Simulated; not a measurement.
# Where Na_i (void) puts its levels in the gap of SiC (P6_3mc)

Charge states of Na_i (void) in SiC (P6_3mc), set against the band edges. Model: a cell of 108 host atoms with 1 Na put in.

Calculated with an electronic-structure code; place-levels on r2SCAN runs: charge-transition levels and formation energies with image-charge correction and potential alignment at the atomic sites; PAW set soft_1.

Experimental background.

“Charge spill-out and work function of few-layer graphene on SiC(0001)” (2018, arxiv:1806.04908) quotes from earlier work for SiC, 6H (bulk crystal, literature): band gap (indirect gap, experimental literature value) 3.03 eV [Literature value cited in passing in the theory part; temperature and measurement method …].

## 1. The starting structure

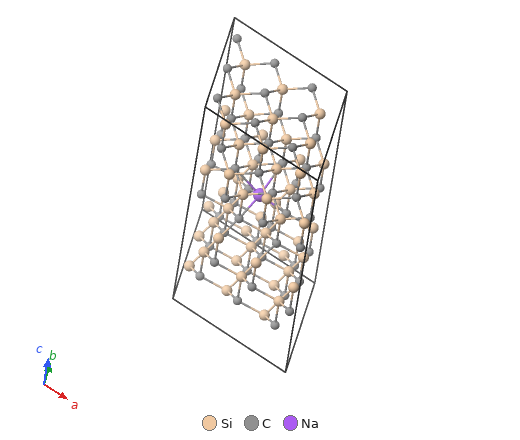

The cell as given, from a free direction (silicon light orange, carbon grey, sodium purple).

The cell holds 109 atoms: 54 Si, 54 C and 1 Na. Its edges and angles: a = 9.236 Å, b = 9.236 Å, c = 15.108 Å, α = 90.0°, β = 90.0°, γ = 120.0°. It derives from SiC (space group P6_3mc). Nearest the centre at fractional (0.111, 0.222, 0.437): Na109 at 0.00 Å, Si5 at 2.01 Å, Si53 at 2.01 Å, Si17 at 2.01 Å, C8 at 2.01 Å, C56 at 2.01 Å, C20 at 2.01 Å, Si74 at 2.37 Å.

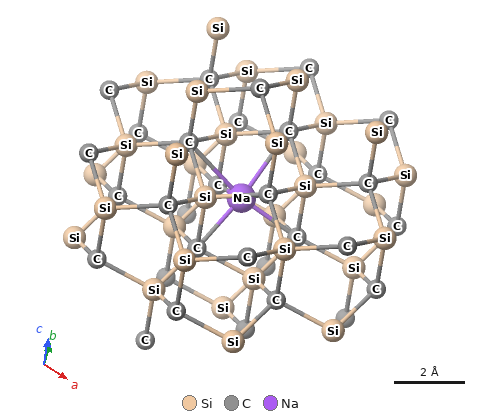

The atoms within 5 Å of the centre.

Screening for the image-charge correction: ε∞ = (7.09, 7.09, 7.35), ε0 = (10.43, 10.43, 10.95), computed on the host (DFPT, PBEsol, on the r2SCAN cell), and a cell off the functional's own equilibrium shifts the ionic part.

The cell's shortest repeat is 9.2 Å.

## 2. What was run first

Levels follow from differences of total energies between charge states, each relaxed by itself.

Each atom starts 0.05 Å or so off its site in a random direction: a symmetric start keeps its symmetry, and would miss off-centre moves and Jahn–Teller distortions. Forces are taken at one point at (¼, ¼, ¼). The cell holds 1 electron fewer than the neutral one, with a uniform background that keeps it neutral on the whole.

The sampling was tested on the host first: at the k-points planned (1x1x1 shifted 0.25 0.25 0.25) its energy lies -0.041 eV an atom from the dense-mesh value, a large miss, so this sampling is coarse for the host.

One of the inputs; charge, spin and start change from state to state.

qp1.relax/input.yaml

```yaml
crystal:
  lattice:
    - [3.07866498, 0.0, 0.0]
    - [-1.53933249, 2.66620208, 0.0]
    - [0.0, 0.0, 15.1078644]
  atoms:
    - { symbol: Si, position: [0.33333333, 0.66666667, 0.8329854] }
    - { symbol: Si, position: [0.66666667, 0.33333333, 0.3329854] }
    - { symbol: Si, position: [0.66666667, 0.33333333, 0.66650102] }
    - { symbol: Si, position: [0.33333333, 0.66666667, 0.16650102] }
    - { symbol: Si, position: [0.0, 0.0, 0.49972248] }
    - { symbol: Si, position: [0.0, 0.0, 0.99972248] }
    - { symbol: C, position: [0.0, 0.0, 0.87436694] }
    - { symbol: C, position: [0.0, 0.0, 0.37436694] }
    - { symbol: C, position: [0.33333333, 0.66666667, 0.70799668] }
    - { symbol: C, position: [0.66666667, 0.33333333, 0.20799668] }
    - { symbol: C, position: [0.66666667, 0.33333333, 0.54152848] }
    - { symbol: C, position: [0.33333333, 0.66666667, 0.04152848] }
  supercell: [3, 3, 1]
  defects:
    - { interstitial: { symbol: Na, position: [0.111111, 0.222222, 0.437048] } }
total_charge: 1
basis:
  ecutwfc: 500
  xc_grid: 2
hamiltonian:
  xc: r2scan
  pseudopotentials: { kind: paw, paw: { folder: soft_1 } }
kpoints:
  mp_grid: { grid: [1, 1, 1], shift: [0.25, 0.25, 0.25] }
scf:
  occupations: { method: fixed }
  max_iter: 60
output:
  forces: true
  charged_corrections:
    epsilon: [7.09, 7.09, 7.35]
    static_epsilon: [10.43, 10.43, 10.95]
relax:
  f_tol: 0.02
  max_steps: 80
  random_displacement: { amplitude: 0.05, seed: 1960 }
checkpoint:
  write: "../qp1.relax.run"
  compress: false
  write_wavefunctions: true
  write_every: 100000
```

Launch:

```sh
dft run input.yaml --threads 4 --pin off --max-ram 15073MiB --backend cpu --events-out ev --progress --plain --runs-dir out
```

Defect states can disperse in a cell of this size, so the energy is taken again at a 2×2×2 shifted mesh, on the relaxed structure.

The run of this state that the levels use, under r2SCAN:

qp1.point/input.yaml

```yaml
crystal:
  checkpoint: "../qp1.relax.run"
  host: checkpoint
total_charge: 1
basis:
  ecutwfc: 500
  xc_grid: 2
hamiltonian:
  xc: r2scan
  pseudopotentials: { kind: paw, paw: { folder: soft_1 } }
kpoints:
  mp_grid: { grid: [2, 2, 2], shift: [0.5, 0.5, 0.5] }
scf:
  occupations: { method: fermi_dirac, width: 0.01 }
  max_iter: 60
output:
  forces: true
  eigenvalues: true
  charged_corrections:
    epsilon: [7.09, 7.09, 7.35]
    static_epsilon: [10.43, 10.43, 10.95]
    defect_position: [0.111111, 0.222222, 0.437048]
  eigenstates: { localisation: true }
  populations: true
  band_densities: [{ bands: [v1, v1] }, { bands: [c1, c1] }]
  write_density: true
  write_potential: true
  volumetric_format: npy
checkpoint:
  read: "../qp1.relax.run"
  write: "../qp1.point.run"
  compress: false
  write_wavefunctions: false
  write_every: 100000
```

Relaxations under r2SCAN at one point at (¼, ¼, ¼); times on 4 threads of Arm Neoverse V1, shared host:

```
charge  moment (μB)  occupations    outcome  steps  largest displacement against the far atoms (Å)     time
     0            1        fixed  converged      7                                            0.20  9.5 min
    +1            0        fixed  converged      6                                            0.18  3.4 min
```

Single points under r2SCAN at a 2×2×2 shifted mesh; times on 4 threads of Arm Neoverse V1, shared host:

```
charge  moment (μB)  occupations    outcome     time
     0            1  fermi-dirac  converged  9.9 min
    +1            0  fermi-dirac  converged  3.5 min
```

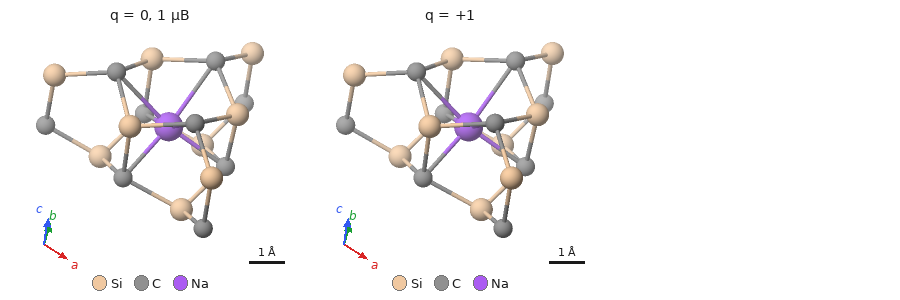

The structures near the centre after relaxation with r2SCAN, by charge.

Distances (Å) from Na109 to the nearest atoms after relaxation with r2SCAN:

```
charge  moment (μB)      1.      2.      3.       4.       5.       6.
     0            1  C 2.08  C 2.08  C 2.09  Si 2.18  Si 2.19  Si 2.19
    +1            0  C 2.08  C 2.08  C 2.08  Si 2.18  Si 2.18  Si 2.18
```

## 3. place-levels, r2SCAN

A charged cell interacts with its images and the background, and its potential has another zero than the host's. place-levels removes the first by a point-charge model, screened by the static dielectric constant since the ions have relaxed around the charge, and the second by comparing potentials at atoms far from the defect.

The host is a run of the defect-free crystal in the same cutoffs, grids and k-points, so that basis and sampling errors cancel in part in the differences. The host is run in a cell of 12 atoms on a matching mesh. Its band edges are searched through the zone by a band path, so the gap is smaller than, or equal to, that on the mesh. Chemical potentials are energies per atom of Na (bcc), run with the same functional and cutoff.

levels.point.yaml

```yaml
host:
  run: host.point.run
states: [q0_M1.point.run, qp1.point.run]
geometry_from:
  q0_M1.point.run: q0_M1.relax.run
  qp1.point.run: qp1.relax.run
  host.point.run: host.relax.run
chemical_potentials:
  Na:
    energy: -1488.616329
    dataset: <sha256 of the dataset>
epsilon: [7.09, 7.09, 7.35]
static_epsilon: [10.43, 10.43, 10.95]
vertical:
  - { from: qp1.point.run, to: qp1.point_neutral.run }
```

Launch:

```sh
dft place-levels levels.point.yaml -- --threads 4 --pin off --max-ram 15073MiB
```

Numbers of over 12 decimals in the logs are rounded to 6 here.

The program printed:

```text
[... repeated set-up lines and file paths are left out, and long positions are rounded to six places ...]
(+1/0) 2.406 eV above the valence edge (+2.483 eV without the band-filling correction), in the conduction band
formation energy of charge +1: +4.483 eV with the Fermi level at the valence edge
formation energy of charge 0: +6.888 eV with the Fermi level at the valence edge
vertical +1 to 0: no energy, since no alignment is typed
  the change from vertical[0].from (qp1.point.run) to vertical[0].to (qp1.point_neutral.run): by its potential at epsilon [7.09, 7.09, 7.35] it stands at 0.043 0.292 0.472, with an rms radius of about 7.3 Å (3.8 3.8 4.9 Å across the planes of the cell's [...]
  edges by r2scan, gap 2.368 eV; the host is sampled to repeats of 18.47 Å
  the defect's cells are sampled to repeats of 18.47 Å, like sampling
  charge +1: -49625.5004 eV with its correction of +0.279 eV, at epsilon [10.43, 10.43, 10.95], aligned at sites: +0.1124 eV, mean over 76 atomic sites at or beyond 4.62 Å from the defect at [0.1111, 0.2222, 0.4370], with -0.000009 for the charge's moments [...]
  charge 0: +0.000 eV for its dipole among its images, +0.000 omitted
  states[0] (q0_M1.point.run): levels filled in part (TS 0.005 eV): its energy is of no whole electron's
  of states[1] (qp1.point.run): how wide its charge is, is not read beside other atoms or cores, and a band state would take no correction. [...]
  of states[0] (q0_M1.point.run): a band-filling correction moves a carrier to the host's band edge, which changes its energy by -0.078 eV; [...]
  of vertical[0].from (qp1.point.run): it parts from the run at its places by a charge that spreads by about 3.8 Å along one vector (1.4 Å or more is wide), by its potential at epsilon [7.09, 7.09, 7.35], taken for that of held ions (one typed too small [...]
  vertical[0].to (qp1.point_neutral.run): levels filled in part (TS 0.003 eV): its energy is of no whole electron's
  of vertical[0].to (qp1.point_neutral.run): its moments are held at its close (magnetization.spin_locking), by a field of 0.057 eV a Bohr magneton, and its energy and levels are of the state that this holds: a run that lets them go can end lower; [...]
```

The job ended after 0.3 s (4 threads of Arm Neoverse V1, shared host).

Levels between the charges placed, in eV above the valence top:

```
        gap (eV)  (+1/0)
r2SCAN      2.37    2.41
```

Corrections by state:

```
charge  moment (μB)  image terms and alignment (eV)  band filling (eV)                                  ε used  over the lowest of its charge, as the program ranks them, band filling apart (eV)
    +1          0.0                           0.279                  -  principal values (10.43, 10.43, 10.95)                                                                              0.000
     0          1.0                           0.000             -0.078                                       -                                                                              0.000
```

The charged structures listed were also run neutral, and place-levels reads from each pair, by the potential or the spins, how wide the charge is by which they differ; that can be the carrier of either run.

```
charge  rms radius (Å)  spread where it is widest against the cell (Å)  wide from (Å)  reading
    +1             7.3                                            3.79           1.39     wide
```

The neutral runs of these pairs need not share the spin of the lowest neutral state, and very wide values only mean spread over the cell.

From the program's caveats on the states, each cut to its opening words:

- charge +1: how wide its charge is, is not read beside other atoms or cores, and a band state would take no correction
- charge 0 (1 μB): a band-filling correction moves a carrier to the host's band edge, which changes its energy by -0.078 eV
- charge 0 (1 μB): its alignment with the host at atomic sites is doubtful: the mean over the far sites moves by -0.1007 eV from their farther parts to their nearer, more than [...]
- charge 0 (1 μB): its sublattices stand up to 0.0224 Å off the host's, which by the two runs' forces adds about +0.02 eV to its energy against the host's, and moves the band [...]
- charge 0 (1 μB): its moments are held at its close (magnetization.spin_locking), by a field of 0.042 eV a Bohr magneton, and its energy and levels are of the state that this [...]
- charge 0 (1 μB): flagged: stability check not made

The host's formation energy from the elements is -0.356 eV per atom; it sets how far the chemical potentials can move.

Limit set by the element alone; other compounds of these elements are not counted. Chemical potentials from the elements' reference states: C 0.00 eV, Si -0.71 eV, Na 0.00 eV. Formation energies (C-rich), with the Fermi level at the valence top and at the conduction bottom (gap 2.37 eV):

```
charge  at valence top (eV)  at conduction bottom (eV)  correction included (eV)
    +1                 4.48                       6.85                      0.28
     0                 6.89                       6.89                     -0.08
```

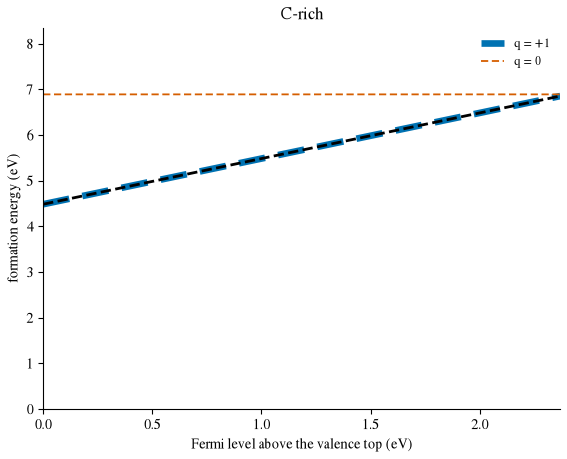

Formation energy against Fermi level; the thick line follows the lowest charge state.

Limit set by the element alone; other compounds of these elements are not counted. Chemical potentials from the elements' reference states: Si 0.00 eV, C -0.71 eV, Na 0.00 eV. Formation energies (Si-rich), with the Fermi level at the valence top and at the conduction bottom (gap 2.37 eV):

```
charge  at valence top (eV)  at conduction bottom (eV)  correction included (eV)
    +1                 4.48                       6.85                      0.28
     0                 6.89                       6.89                     -0.08
```

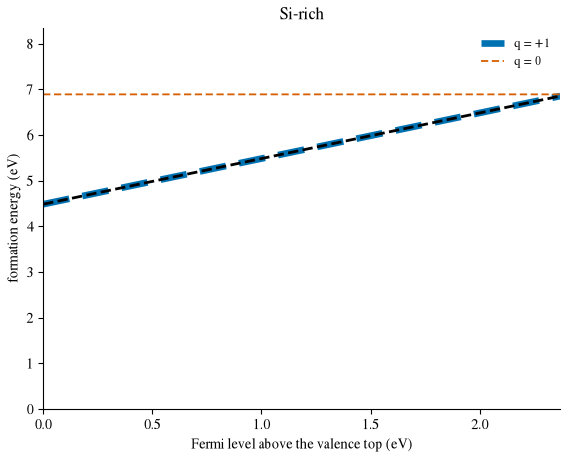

Formation energy against Fermi level; the thick line follows the lowest charge state.

## 4. Effect of the sampling

The relaxations' own energies give the levels at their sampling, for comparison.

levels.relax_mesh.yaml

```yaml
host:
  run: host.relax.run
states: [q0_M1.relax.run, qp1.relax.run]
chemical_potentials:
  Na:
    energy: -1488.616329
    dataset: <sha256 of the dataset>
```

Launch:

```sh
dft place-levels levels.relax_mesh.yaml -- --threads 4 --pin off --max-ram 15073MiB
```

The program printed:

```text
[...]
formation energy of charge +1: +4.475 eV with the Fermi level at the valence edge
formation energy of charge 0: +6.899 eV with the Fermi level at the valence edge
  edges by r2scan, gap 2.378 eV; the host is sampled to repeats of 16.00 Å
[... the lines on each state left out ...]
```

Run time: 0.11 s. Hardware: 4 threads.

Levels between neighbouring charges, in eV above the valence top:

```
                        gap (eV)  (+1/0)
one point at (¼, ¼, ¼)      2.38    2.42
  a 2×2×2 shifted mesh      2.37    2.41
```

Going from one point at (¼, ¼, ¼) to a 2×2×2 shifted mesh moves formation energies against the elements by up to 0.01 eV; band-filling terms, which differ between samplings, are in these energies.

## 5. Outcome

* gap of the host: 2.37 eV (r2SCAN)
* level (plus 1/0): 2.41 eV above the valence top, past the conduction bottom (2.48 eV above the valence top without the band-filling term)
* lowest of the charges placed, just above the valence top (0.02 eV): +1
* lowest of the charges placed, just below the conduction bottom (0.02 eV): +1
* lowest formation energy at mid-gap of the charges run, C-rich: 5.67 eV
* lowest formation energy at mid-gap of the charges run, Si-rich: 5.67 eV

Of the charges placed (0 and +1), +1 is the lowest from 0.02 eV above the valence top to 0.02 eV below the conduction bottom, a gap of 2.37 eV. Charges above +1 and below 0 were not placed, so these runs say nothing of levels that involve them. States placed: +1 at 0 μB; 0 at 1 μB. Other spin states or structures, where not listed, weren't placed. The program finds carriers beyond a band edge of the host and adds a band-filling term at charge 0 (-0.08 eV); steps to such a charge show no bound level, and a defect level inside a band would be read the same way. Na is taken at its element; compounds, which aren't counted here, bound the chemical potentials and would shift these formation energies. Going from one point at (¼, ¼, ¼) to a 2×2×2 shifted mesh moves formation energies against the elements by up to 0.01 eV; band-filling terms, which differ between samplings, are in these energies. The program doubts the alignment of potentials for at least one state, a sign that the cell is small. Limits: r2SCAN makes the gap too small and tends to spread out bound carriers; force components of up to 0.20 eV/Å remain in a run at the final settings.

Calculation against experiment:

```
                             quantity  measured           r2SCAN
band gap (least gap of the host) (eV)      3.03  2.37 (-0.66 eV)
```

Measured values from arxiv:1806.04908 (2018).

Verdict: The band gap is off by -0.66 eV: a clear miss. Local and semilocal functionals usually give gaps below the measured ones. Zero-point and thermal motion shift the measured gap.

[Logs are printed without paths, hosts, clocks, repeated set-up lines and the standing remarks that a program may print on its own settings, such as how far it seeks lower states.]

[Hosts, paths, dates, database ids (printed as entryN), source tags and the programs' standing remarks are cut or masked in the printed files.]

[Where a table of states has a column of steps, it counts the stored structures, which are thinned; the runs took as many ionic steps or more.]

[A defect's name tells the site on which it was built; relaxed atoms can leave that site.]

[For some hosts the program warned that the k-mesh of the response run may be too coarse for force constants and the static dielectric constant; such warnings are not shown here.]
